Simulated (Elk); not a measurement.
# Which kernel shows the exciton? All-electron spectra of NaI (Fm-3m), part 2 of 2

Can a cheap TDDFT kernel stand in for the Bethe-Salpeter equation in NaI (Fm-3m)?

Elk 11.2.3 (patched build); PBE with a scissors shift, linear response and BSE, all-electron APW+lo. Known limits of the many-body steps: not at the basis limit; bindings not settled in the k mesh.

So far. Step 8 (Adiabatic LDA kernel): ε(0) = 2.85, tallest peak 5.80 at 8.01 eV. Step 10 (BSE): ε(0) = 3.19, tallest peak 11.8 at 5.71 eV; lowest state 4.766 eV.

**11. BSE, triplet (no exchange term)**

Level of this step: Bethe-Salpeter equation on PBE with a scissors shift, all-electron APW+lo (Elk).

File elk.in:

```
tasks
  185
  186
  187

xctype
  20

rgkmax
  8.5

gmaxvr
  18.0

lmaxapw
  10

lmaxo
  8

nxlo
  2

lorbcnd
  .true.

autolinengy
  .true.

tshift
  .false.

ngridk
  4 4 4

vkloff
  0.05 0.15 0.25

nempty
  10

swidth
  0.00551

scissor
  0.06934

gmaxrf
  2.5

wplot
  290 100 0
  0.0 0.5338

optcomp
  1 1
  2 2
  3 3

nvbse
  3

ncbse
  3

hxbse
  .false.

sppath
  './'

avec
  0.0000000000 6.1159096297 6.1159096297
  6.1159096297 -0.0000000000 6.1159096297
  6.1159096297 6.1159096297 -0.0000000000

atoms
  2
  'Na.in'
  1
  0.0000000000 0.0000000000 0.0000000000
  'I.in'
  1
  0.5000000000 0.5000000000 0.5000000000
```

Launch:

```console
OMP_NUM_THREADS=4 elk > log
```

Numbers of over 12 decimals in the logs are rounded to 6 here.

The log of the run:

```text
┌─────────────────────────────────┐
│ Elk code version 11.2.3 started │
└─────────────────────────────────┘

Info(readinput): the functional depends on the density's gradient
 muffin-tin radial points multiplied by    2.00000
 (not where nrmtscf is given)

┌────────────────────┐
│ Current task : 185 │
└────────────────────┘

Info(writehmlbse): setting up BSE Hamiltonian matrix
Info(hmldbse): 1 of 64 k-points
Info(hmldbse): 2 of 64 k-points
[... further progress lines ...]

Info(writehmlbse): BSE Hamiltonian matrix written to HMLBSE.OUT

┌────────────────────┐
│ Current task : 186 │
└────────────────────┘
Info(writeevbse): diagonalising the BSE Hamiltonian matrix

Info(writeevbse):
 BSE eigenvectors and eigenvalues written to EVBSE.OUT
 BSE eigenvalues written to EIGVAL_BSE.OUT

┌────────────────────┐
│ Current task : 187 │
└────────────────────┘

Info(dielectric_bse):
 dielectric tensor written to EPSILON_BSE_ij.OUT
 for components
  i = 1, j = 1
  i = 2, j = 2
  i = 3, j = 3

┌──────────────────┐
│ Elk code stopped │
└──────────────────┘
```

Elapsed: 42 s, on 4 threads of Arm Neoverse V1, shared host; peak memory 0.17 GiB; 2.8 min of CPU time.

The lowest triplet lies at 4.725 eV; without spin-orbit coupling triplets are dark, so no spectrum is read.

**12. BSE, no direct term**

elk.in: that of step 11 with these lines changed.

```diff
@@ -65,3 +65,3 @@
 
-hxbse
+hdbse
   .false.
```

Launch:

```console
OMP_NUM_THREADS=4 elk > log
```

The log of the run:

```text
┌─────────────────────────────────┐
│ Elk code version 11.2.3 started │
└─────────────────────────────────┘

Info(readinput): the functional depends on the density's gradient
 muffin-tin radial points multiplied by    2.00000
 (not where nrmtscf is given)

┌────────────────────┐
│ Current task : 185 │
└────────────────────┘

Info(writehmlbse): setting up BSE Hamiltonian matrix
Info(hmlxbse): 1 of 64 k-points
Info(hmlxbse): 2 of 64 k-points
[... further progress lines ...]

Info(writehmlbse): BSE Hamiltonian matrix written to HMLBSE.OUT

┌────────────────────┐
│ Current task : 186 │
└────────────────────┘
Info(writeevbse): diagonalising the BSE Hamiltonian matrix

Info(writeevbse):
 BSE eigenvectors and eigenvalues written to EVBSE.OUT
 BSE eigenvalues written to EIGVAL_BSE.OUT

┌────────────────────┐
│ Current task : 187 │
└────────────────────┘

Info(dielectric_bse):
 dielectric tensor written to EPSILON_BSE_ij.OUT
 for components
  i = 1, j = 1
  i = 2, j = 2
  i = 3, j = 3

┌──────────────────┐
│ Elk code stopped │
└──────────────────┘
```

Wall time 12 s (4 threads); peak memory 0.18 GiB.

ε(0) = 2.61, tallest peak 7.14 at 10.97 eV; lowest state 5.662 eV.

**13. BSE, fewer transitions**

elk.in: that of step 12 with these lines changed.

```diff
@@ -60,9 +60,6 @@
 nvbse
-  3
+  2
 
 ncbse
-  3
-
-hdbse
-  .false.
+  2
```

Launch:

```console
OMP_NUM_THREADS=4 elk > log
```

The log of the run:

```text
┌─────────────────────────────────┐
│ Elk code version 11.2.3 started │
└─────────────────────────────────┘

Info(readinput): the functional depends on the density's gradient
 muffin-tin radial points multiplied by    2.00000
 (not where nrmtscf is given)

┌────────────────────┐
│ Current task : 185 │
└────────────────────┘

Info(writehmlbse): setting up BSE Hamiltonian matrix
Info(hmlxbse): 1 of 64 k-points
Info(hmlxbse): 2 of 64 k-points
[... further progress lines ...]

Info(writehmlbse): BSE Hamiltonian matrix written to HMLBSE.OUT

┌────────────────────┐
│ Current task : 186 │
└────────────────────┘
Info(writeevbse): diagonalising the BSE Hamiltonian matrix

Info(writeevbse):
 BSE eigenvectors and eigenvalues written to EVBSE.OUT
 BSE eigenvalues written to EIGVAL_BSE.OUT

┌────────────────────┐
│ Current task : 187 │
└────────────────────┘

Info(dielectric_bse):
 dielectric tensor written to EPSILON_BSE_ij.OUT
 for components
  i = 1, j = 1
  i = 2, j = 2
  i = 3, j = 3

┌──────────────────┐
│ Elk code stopped │
└──────────────────┘
```

It took 34 s on 4 threads; peak memory 0.18 GiB.

ε(0) = 2.69, tallest peak 12.4 at 5.81 eV; lowest state 4.794 eV.

**14. BSE, beyond Tamm-Dancoff**

elk.in: that of step 13 with these lines changed.

```diff
@@ -60,6 +60,9 @@
 nvbse
-  2
+  3
 
 ncbse
-  2
+  3
+
+bsefull
+  .true.
```

Launch:

```console
OMP_NUM_THREADS=4 elk > log
```

The log of the run:

```text
┌─────────────────────────────────┐
│ Elk code version 11.2.3 started │
└─────────────────────────────────┘

Info(readinput): the functional depends on the density's gradient
 muffin-tin radial points multiplied by    2.00000
 (not where nrmtscf is given)

┌────────────────────┐
│ Current task : 185 │
└────────────────────┘

Info(writehmlbse): setting up BSE Hamiltonian matrix
Info(hmlxbse): 1 of 64 k-points
Info(hmlxbse): 2 of 64 k-points
[... further progress lines ...]

Info(writehmlbse): BSE Hamiltonian matrix written to HMLBSE.OUT

┌────────────────────┐
│ Current task : 186 │
└────────────────────┘
Info(writeevbse): diagonalising the BSE Hamiltonian matrix

Info(writeevbse):
 BSE eigenvectors and eigenvalues written to EVBSE.OUT
 BSE eigenvalues written to EIGVAL_BSE.OUT

┌────────────────────┐
│ Current task : 187 │
└────────────────────┘

Info(dielectric_bse):
 dielectric tensor written to EPSILON_BSE_ij.OUT
 for components
  i = 1, j = 1
  i = 2, j = 2
  i = 3, j = 3

┌──────────────────┐
│ Elk code stopped │
└──────────────────┘
```

The job ended after 88 s (4 threads; peak memory 0.2 GiB).

ε(0) = 3.19, tallest peak 11.8 at 5.71 eV; lowest state 4.766 eV.

**15. BSE, a keyword of another program**

elk.in: that of step 14 with these lines changed.

```diff
@@ -65,4 +65,4 @@
 
-bsefull
-  .true.
+nbandso
+  4
```

Launch:

```console
OMP_NUM_THREADS=4 elk > log
```

The log of the run:

```text
┌─────────────────────────────────┐
│ Elk code version 11.2.3 started │
└─────────────────────────────────┘

Error(readinput): invalid block name : nbandso
```

Wall time 0.01 s (4 threads); peak memory 0.05 GiB.

The run stopped with an error after 0.01 s.

The program's words: Error(readinput): invalid block name : nbandso

The fault put into this input: a keyword that this program doesn't know.

**16. The spectra together**

All on the shifted 4×4×4 mesh, broadened by 0.15 eV. Times are wall times on 4 threads of Arm Neoverse V1, shared host, good to a factor of about two. BSE times leave out the screening step.

| level | ε(0) | tallest peak (eV) | height | lowest state (eV) | binding (eV) | time |
| --- | --- | --- | --- | --- | --- | --- |
| independent particles | 3.20 | 8.01 | 7.86 | - | - | 2.2 s |
| RPA with local fields | 2.72 | 8.06 | 5.31 | - | - | 7.4 s |
| bootstrap kernel | 3.15 | 7.01 | 9.43 | - | - | 7.5 s |
| adiabatic LDA kernel | 2.85 | 8.01 | 5.80 | - | - | 9.8 s |
| BSE | 3.19 | 5.71 | 11.8 | 4.766 | 0.889 | 51 s |
| BSE, triplet (no exchange term) | - | - | - | 4.725 | 0.930 | 42 s |
| BSE, no direct term | 2.61 | 10.97 | 7.14 | 5.662 | -0.007 | 12 s |
| BSE, fewer transitions | 2.69 | 5.81 | 12.4 | 4.794 | 0.861 | 34 s |
| BSE, beyond Tamm-Dancoff | 3.19 | 5.71 | 11.8 | 4.766 | 0.889 | 88 s |

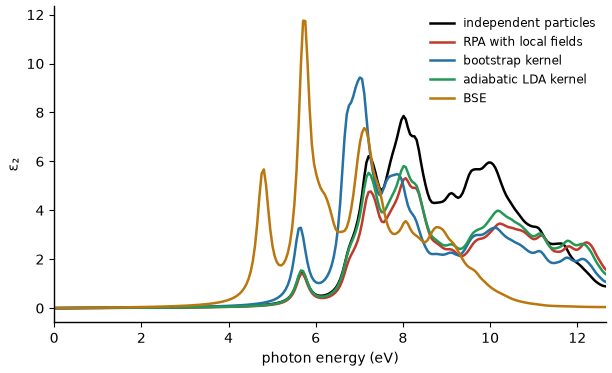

ε₂ at each level.

**17. Summary of results**

```yaml
pbe_gap: 3.64 eV
tb09_gap: 5.53 eV (loop not fully converged; the shift rests on it)
lowest_exciton_bse: 4.77 eV (not settled in the k mesh)
kernel_nearest_to_bse: bootstrap kernel
```

What this shows: Judged by the weight under ε₂ up to 1 eV above the direct gap, bootstrap kernel comes nearest to BSE (31 % of it); the others hold 13 % (independent particles), 13 % (adiabatic LDA kernel) and 11 % (RPA with local fields). BSE puts the lowest exciton at 4.77 eV, 0.89 eV under the least direct gap on this mesh; one mesh cell's Coulomb term is 0.92 eV, so the binding is not shown settled. Local fields lower ε(0) from 3.20 to 2.72. BSE gives 3.19 from its narrow window of bands, against 2.61 without the direct term. No kernel puts its tallest peak under the direct gap; smaller peaks under it are not judged by this test. The variant «triplet (no exchange term)» moves the lowest state by −0.041 eV. The variant «no direct term» moves the lowest state by +0.897 eV. The variant «fewer transitions» moves the lowest state by +0.029 eV. The variant «beyond Tamm-Dancoff» moves the lowest state by under 1 meV. The mesh is coarse, so peak shapes are jagged and only trends between levels carry over. The shifted mesh breaks the symmetry, so axes that should agree can differ.

[Paths, hosts, dates, memory and timing lines, banners, echoed tables and standing remarks are left out of the program output.]

[Logs are printed without paths, hosts, clocks, repeated set-up lines and the standing remarks that a program may print on its own settings, such as how far it seeks lower states.]

[Runs of the session that timed out or met a known fault of the program may be left out.]

[Hosts, paths, dates, database ids (printed as entryN), source tags and the programs' standing remarks are cut or masked in the printed files.]
